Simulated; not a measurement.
## Single-point calculation of Ga$_{2}$O$_{3}$ (part 1 of 2)

System: Ga$_{2}$O$_{3}$ (slab, 30 atoms in the cell).
Method: DFT PBE, scalar-relativistic, plane waves, PAW, no spin polarisation.

The structure derives from an entry of the Crystallography Open Database.

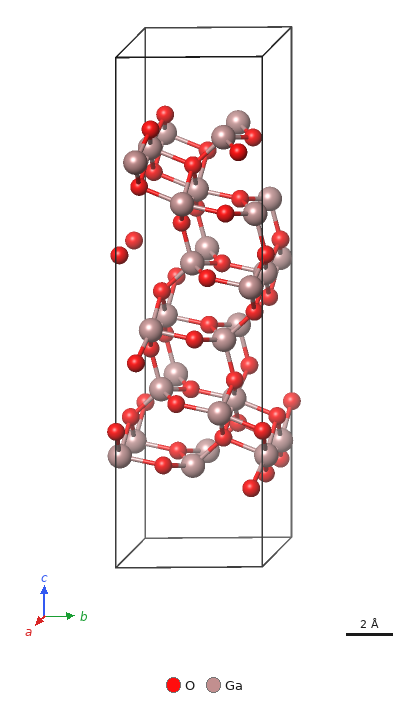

*The structure as given in the input (ball-and-stick view of the 2 × 1 repeat of the cell, with the vacuum cut short, seen slightly off an axis).*

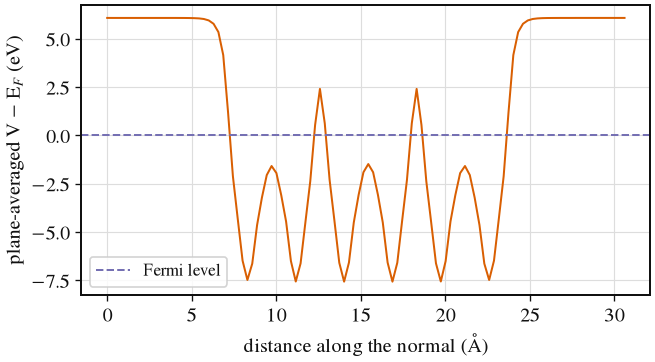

*Plane average of the electrostatic potential energy of an electron across the cell, from the Fermi level.*

The vacuum level lies 6.08 eV above the Fermi level.

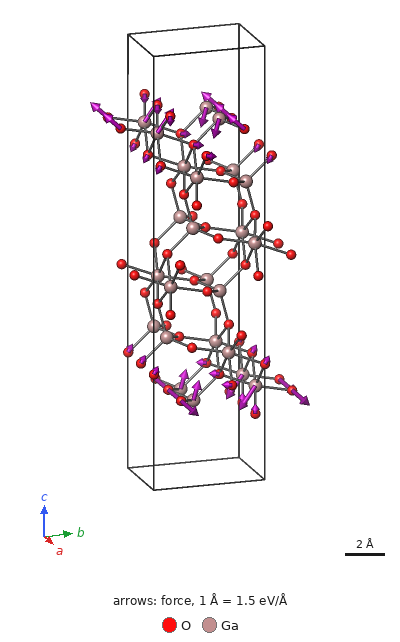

*Forces on the atoms as pink arrows (ball-and-stick view of the 2 × 1 repeat of the cell, with the vacuum cut short, seen slightly off an axis; bonded neighbours outside the cell are drawn too); the smallest are left out.*

The largest act on Ga4, Ga27 (2.34 eV/Å); O3, O28 (1.92 eV/Å); Ga2, Ga29 (1.66 eV/Å); O5, O26 (0.86 eV/Å), among others. Atoms are counted from 1 in the order of the input and aren't labelled in the picture. The geometry is not a stationary point of this energy.

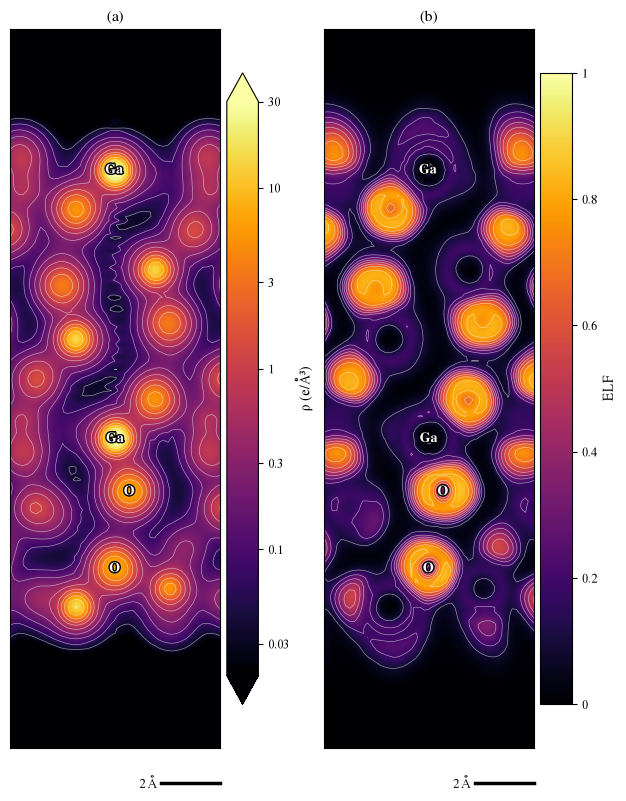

*(a) valence electron density; (b) electron localisation function on the (100) plane of the calculation cell, a cut from vacuum to vacuum.*

The section cuts through O and Ga sites. Ga–O (1.86 Å): the density is about 0.8 e/Å³ at the midpoint; the ELF is about 0.40 at the midpoint (no shared pair; the contact is polar). The density dies away to nearly zero in the vacuum. Core electrons are frozen (PAW), so the fields are smoothed inside the atomic spheres.

The input and output of the run follow.

## Input
```yaml
crystal:
  lattice:
    - [3.0835130457, 0.0, 0.0]
    - [-1.5417565229, 6.2274411719, 0.0]
    - [0.0, 0.0, 30.8836265346]
  atoms:
    - { symbol: O, position: [0.9604969901, 0.9209939803, 0.2428471278] }
    - { symbol: Ga, position: [0.2246374288, 0.4492748576, 0.2606102454] }
    - { symbol: O, position: [0.6444503626, 0.2889007252, 0.270114789] }
    - { symbol: Ga, position: [0.4883983126, 0.9767966253, 0.2807493912] }
    - { symbol: O, position: [0.334175033, 0.6683500661, 0.3032037116] }
    - { symbol: O, position: [0.001160406, 0.002320812, 0.327003374] }
    - { symbol: Ga, position: [0.8469371264, 0.6938742528, 0.3494576945] }
    - { symbol: O, position: [0.6908850765, 0.3817701529, 0.3600922966] }
    - { symbol: Ga, position: [0.1106980103, 0.2213960205, 0.3695968402] }
    - { symbol: O, position: [0.3748384489, 0.7496768978, 0.3873599578] }
    - { symbol: O, position: [0.0722754698, 0.1445509396, 0.427743585] }
    - { symbol: Ga, position: [0.3364159085, 0.6728318169, 0.4455067026] }
    - { symbol: O, position: [0.7562288423, 0.5124576845, 0.4550112462] }
    - { symbol: Ga, position: [0.6001767923, 0.2003535846, 0.4656458483] }
    - { symbol: O, position: [0.4459535127, 0.8919070254, 0.4881001688] }
    - { symbol: O, position: [0.1129388857, 0.2258777714, 0.5118998312] }
    - { symbol: Ga, position: [0.9587156061, 0.9174312122, 0.5343541517] }
    - { symbol: O, position: [0.8026635561, 0.6053271123, 0.5449887538] }
    - { symbol: Ga, position: [0.2224764899, 0.4449529799, 0.5544932974] }
    - { symbol: O, position: [0.4866169286, 0.9732338572, 0.572256415] }
    - { symbol: O, position: [0.1840539495, 0.368107899, 0.6126400422] }
    - { symbol: Ga, position: [0.4481943882, 0.8963887763, 0.6304031598] }
    - { symbol: O, position: [0.868007322, 0.7360146439, 0.6399077034] }
    - { symbol: Ga, position: [0.711955272, 0.423910544, 0.6505423055] }
    - { symbol: O, position: [0.5577319924, 0.1154639848, 0.672996626] }
    - { symbol: O, position: [0.2247173654, 0.4494347307, 0.6967962884] }
    - { symbol: Ga, position: [0.0704940858, 0.1409881715, 0.7192506088] }
    - { symbol: O, position: [0.9144420358, 0.8288840716, 0.729885211] }
    - { symbol: Ga, position: [0.3342549696, 0.6685099392, 0.7393897546] }
    - { symbol: O, position: [0.5983954083, 0.1967908165, 0.7571528722] }
basis:
  ecutwfc: 420
kpoints:
  mp_grid: { grid: [9, 5, 1] }
hamiltonian:
  xc: pbe
scf:
  occupations: { method: gaussian, width: 0.05 }
output:
  forces: true
  stress: true
  eigenvalues: true
  write_density: true
  write_potential: true
  elf: true
  volumetric_format: npy
efield:
  axis: 3
  dipole_correction: true
```

Command:
```bash
dft run input.yaml --threads 4 --pin off --max-ram 10240MiB --backend cpu --events-out ev --progress --plain --runs-dir out
```

## What the program printed
```
Warning: crystal.symmetry: narrowed to the stabiliser of the k-point mesh — unitary ops 2 → 1; excluded 1 operation that carries a point of the 9×5×1 mesh (shift [0, 0, 0]) off the mesh (the run samples exactly the mesh kpoints.mp_grid names, as under crystal.symmetry.detect: false, and its converged state has the mesh's symmetry, not the crystal's; ε∞, the Born charges and the force constants of a linear response (`dielectric:` by the response, `phonons.method: dfpt`) are averaged over those of the crystal's operations that the state keeps within a tolerance, where `mesh_tensors`, `unaveraged_element` or `gamma_mean_max_change_ev_ang2` stands beside them; a row that `dielectric.field_direction` solves alone is averaged likewise, with nothing beside; a Γ-centred mesh of equal divisions is mapped onto itself by every operation and keeps the whole group, as does a half-shifted one under kpoints.further_shifts: images)
Engine: dft, aarch64-unknown-linux-gnu
Pseudopotentials: kind: paw
Pseudopotential: O, paw, valence charge 6, recommended cutoff 420 eV (normal), O.paw
Pseudopotential: Ga, paw, valence charge 13, recommended cutoff 420 eV (normal), Ga.paw
Functional definition: PBE
  parameter kappa = 0.804
  parameter beta = 0.06672455060314922
  exchange = pbe_x(kappa = kappa, mu = beta*pi^2/3)
  correlation = pbe_c(beta = beta)
Crystal: 30 atoms, lattice volume = 593.040 Å³
Basis set: ecut = 420 eV, 11579 PW (Γ), exchange–correlation on 48×90×432 points (8 copies of the dense FFT grid, shifted against one another)
Bands: 162, of which v1, the nominal top of the filled ones, is band 132 counted from 1 (131 counted from 0)
Symmetry: 1 space group operations
k-points: 23 of 45 (time reversal used)
Non-local potential: O, projectors of the file, l = 0: 2, l = 1: 2, l = 2: 1
Non-local potential: Ga, projectors of the file, l = 0: 2, l = 1: 2, l = 2: 3, l = 3: 1
PAW form: soft (Blöchl's): semilocal exchange-correlation on the pseudo side does not see the compensation charge
PAW one-centre angular grid: O, 110 points (default); XC on 64 Gauss nodes
PAW one-centre angular grid: Ga, 590 points (default); XC on 64 Gauss nodes
Initial density: superposition of atomic densities (neutral atoms: chi_scale 0, normalization atom), corrected by the library's trained network
Initial wavefunctions: pseudopotential atomic-orbital guess
Functional: x = pbe(κ = 0.804, μ = 0.2195149727645171), c = pbe(β = 0.06672455060314922)
SCF iter   1: F=—  HF=-55614.556615 eV  |F-HF|=—  |Δ(HF+E_count)|=         —  Δρ=3.38e-3  dr2=5.27e-2  ethr=1.77e-3  p=0.000 e·Å  D=2.20e-13 V/Å  ΔV_dip=-0.00 eV  dr2_dipole=1.16e-10  V_vac-E_F(+/−)=6.07/6.07 eV  ⟨swp⟩=6.0  Hψ=14680  notcnv=0  defer=437
efield: sawtooth ramp at fractional position 0.9500 (placed from the atoms, in the widest stretch of the axis that holds none; the zero of the levels goes with the place), width 0.1000; the density the first Hamiltonian is built on has a dipole p = 0.000 e·Å; the dipole correction subtracts the counter field D = 2.20e-13 V/Å, which shifts the + side's vacuum level by -0.00 eV against the − side's; the planar-averaged density in the ramp window peaks in size at 2.7e-5 e/Å³
preconditioner: auto → LDOS  [insulator: Δε(μ)=0.094 eV  Ē_g=16.625 eV  σ=0.050 eV  W_gap=0.70  n_scr=134 (ndim 8)  ℏωp=24.8 eV  f_vac=0.426  D(μ)=1.45/eV (n_scr^D=6)  ε∞_Penn≈3.2  β→1.0]
SCF iter   2: F=—  HF=-55614.570708 eV  |F-HF|=—  |Δ(HF+E_count)|=   1.41e-2  Δρ=2.66e-3  dr2=7.03e-2  ethr=2.00e-5  p=0.000 e·Å  D=8.22e-6 V/Å  ΔV_dip=-0.00 eV  dr2_dipole=8.17e-11  V_vac-E_F(+/−)=6.09/6.09 eV  ⟨swp⟩=2.1  Hψ=7466  notcnv=0  defer=563
SCF iter   3: F=—  HF=-55614.560269 eV  |F-HF|=—  |Δ(HF+E_count)|=   1.04e-2  Δρ=1.57e-3  dr2=2.20e-2  ethr=2.00e-5  p=0.000 e·Å  D=5.40e-6 V/Å  ΔV_dip=-0.00 eV  dr2_dipole=5.48e-10  V_vac-E_F(+/−)=6.08/6.08 eV  ⟨swp⟩=2.4  Hψ=6338  notcnv=0  defer=563
SCF iter   4: F=—  HF=-55614.555641 eV  |F-HF|=—  |Δ(HF+E_count)|=   4.63e-3  Δρ=5.22e-4  dr2=1.80e-3  ethr=8.33e-6  p=0.000 e·Å  D=1.61e-6 V/Å  ΔV_dip=-0.00 eV  dr2_dipole=7.07e-9  V_vac-E_F(+/−)=6.07/6.07 eV  ⟨swp⟩=2.0  Hψ=5746  notcnv=0  defer=536
SCF iter   5: F=—  HF=-55614.555269 eV  |F-HF|=—  |Δ(HF+E_count)|=   3.72e-4  Δρ=1.25e-4  dr2=8.54e-5  ethr=6.83e-7  p=0.000 e·Å  D=1.09e-6 V/Å  ΔV_dip=-0.00 eV  dr2_dipole=6.84e-9  V_vac-E_F(+/−)=6.08/6.08 eV  ⟨swp⟩=2.0  Hψ=6199  notcnv=0  defer=536
SCF iter   6: F=—  HF=-55614.555712 eV  |F-HF|=—  |Δ(HF+E_count)|=   4.42e-4  Δρ=5.68e-5  dr2=1.81e-5  ethr=3.24e-8  p=0.000 e·Å  D=9.65e-7 V/Å  ΔV_dip=-0.00 eV  dr2_dipole=3.72e-9  V_vac-E_F(+/−)=6.08/6.08 eV  ⟨swp⟩=3.0  Hψ=7026  notcnv=0  defer=536
SCF iter   7: F=—  HF=-55614.555723 eV  |F-HF|=—  |Δ(HF+E_count)|=   1.10e-5  Δρ=2.08e-5  dr2=2.37e-6  ethr=6.86e-9  p=0.000 e·Å  D=7.10e-7 V/Å  ΔV_dip=-0.00 eV  dr2_dipole=2.60e-9  V_vac-E_F(+/−)=6.08/6.08 eV  ⟨swp⟩=2.2  Hψ=6087  notcnv=0  defer=536
SCF iter   8: F=—  HF=-55614.555727 eV  |F-HF|=—  |Δ(HF+E_count)|=   4.16e-6  Δρ=7.29e-6  dr2=2.74e-7  ethr=8.97e-10  p=0.000 e·Å  D=3.97e-7 V/Å  ΔV_dip=-0.00 eV  dr2_dipole=1.23e-9  V_vac-E_F(+/−)=6.08/6.08 eV  ⟨swp⟩=2.0  Hψ=4608  notcnv=0  defer=536
SCF iter   9: F=-55614.555728 eV  HF=-55614.555728 eV  |F-HF|=8.16e-8  |Δ(HF+E_count)|=   8.94e-7  Δρ=3.78e-6  dr2=7.13e-8  ethr=3.79e-11  p=0.000 e·Å  D=2.16e-7 V/Å  ΔV_dip=-0.00 eV  dr2_dipole=3.83e-10  V_vac-E_F(+/−)=6.08/6.08 eV  ⟨swp⟩=21.7  Hψ=34142  notcnv=0
SCF 1 converged in 9 iterations: F = -55614.555728 eV  dr2 = 7.13e-8
  greatest PAW one-centre occupation: 0.998 electrons in one spin orbital (limit 2), on the Ga atom at site 13 (counted from 0), in its partial waves of l = 2
WARN: The output density's exchange-correlation potential varies sharply where the density is thin. Do not read a vacuum level from v_tot or v_xc, or from such a field of the output density. On a cell that repeats whose density bears no net charge and no dipole along the vacuum's axis use v_es (v_loc + v_h of the components); under efield.dipole_correction with no amplitude use v_es + v_field, which holds any external_charges[].barrier, or the levels of the report's work_function block, which leave it out; under a non-zero efield.amplitude the vacuum is tilted and has no level; on a cell that repeats and bears such a dipole with no correction it is tilted too, and efield.dipole_correction with no amplitude gives each side of its ramp a level where efield: is served; in a cell that repeats whose density bears a net charge (total_charge, or a fill off its count) it is curved and has none; of a slab under crystal.periodic whose density bears no net charge use v_es, which has a level on each side, short of where the two are joined; of another it falls or rises all the way out and has none; of a slab beside external_charges read slab_vacuum_level instead, which it has where they leave it neutral. The grid or the basis barely resolves most such structure, and the values can differ between equally converged runs; as a rule a tighter scf.convergence.dr2_threshold does not remove it. Where the density itself ripples (under the LDA too) a higher basis.ecutwfc lessens it. The files hold the spikes' plane waves up to the density's cutoff. Files: v_tot_of_output_density and the like, and their columns of v_z.tsv (output.write_potential); v_xc_of_output_density and the like, and their columns of v_comp_z.tsv (output.write_potential_components). Measured: with its Gaussian average of σ = 0.25 Å subtracted twice, the exchange-correlation potential is over 0.1 eV at 234 of the grid points where the equally averaged density (valence and model cores) is under 1e-3 e/Å³, and 0.253 eV at the most among them, at an averaged density of 5.3e-7 e/Å³. The input density's (outcome.potential() and, of a run that writes arrays, v_tot and v_xc) is over 0.1 eV, so measured, at 252 points of its own thin density, 0.157 eV at the most. See output.write_potential in the manual, Limitations
SCF converged after 9 iterations
Free energy (F): -55614.555728 eV
Harris-Foulkes:  -55614.555728 eV  (|F-HF|=8.16e-8)
Internal energy: -55614.552372 eV  (E = F + TS)
E sigma→0 (E₀):  -55614.554050 eV
Entropy (-TS):   -0.003356 eV (-0.112 meV/atom)
Fermi energy:    2.083508 eV
Dipole field:    D = -0.000015 V/Å  (p = -0.000049 e·Å, saw-weighted, corrected)
Work function:   Φ+ = 6.0796 eV   Φ− = 6.0793 eV
Levels:          The Fermi level and band energies are counted from a zero that moves with the ramp; work functions are not
```

Timing: the PBE single point behind this (30 atoms in its input) needed 2.3 min of wall time on 4 threads of Arm Neoverse V1, with a peak memory of 2.9 GiB. The host was shared, so the time is rough. The program was a development build.
